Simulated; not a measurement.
# Relaxation around O on the N site in AlN

O on the N site in AlN, a crystal with space group P6₃mc: neutral, in a supercell of 72 atoms whose total spin moment was set to 1 μB. The atoms were relaxed with r²SCAN.

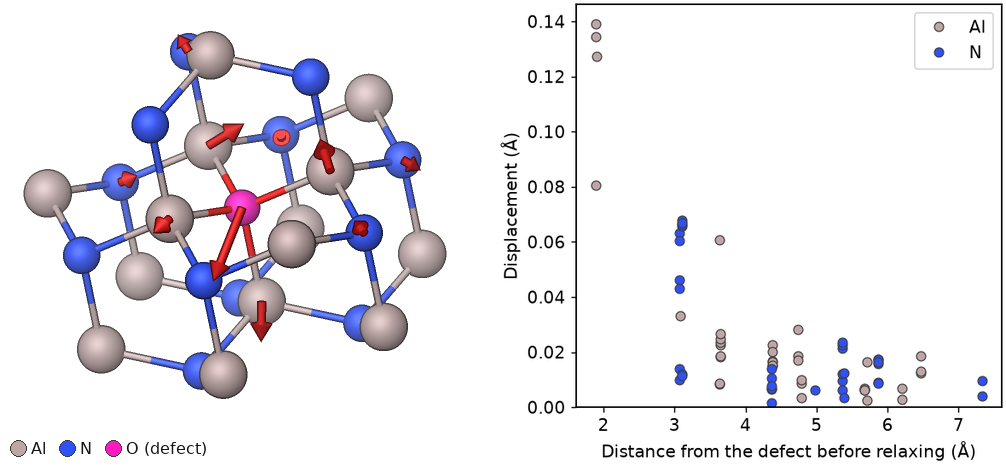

Left: the surroundings of the defect before relaxing, with arrows 6 times as long as the displacements. Right: how far each other atom moves.

The nearest neighbours of the O atom are four Al. Some of them move toward it and others away: Al from 1.89–1.90 Å to 1.85–2.03 Å. Most of their motion is sideways: the closest two of them approach each other from 3.07 to 2.91 Å. O itself leaves the site's centre by 0.25 Å. The largest displacement of another atom is 0.14 Å; beyond 4.7 Å, half the shortest distance between a defect and its periodic image, no atom moves by more than 0.03 Å.

Measured cost: 4.8 min on 4 threads of Intel Xeon Platinum 8259CL at 2.50GHz (Skylake/Cascade Lake), shared host (relaxation of atoms, r2SCAN, spin-polarised, Al36N35O, 72 atoms, k-mesh 1×1×1, cutoff 500 eV).
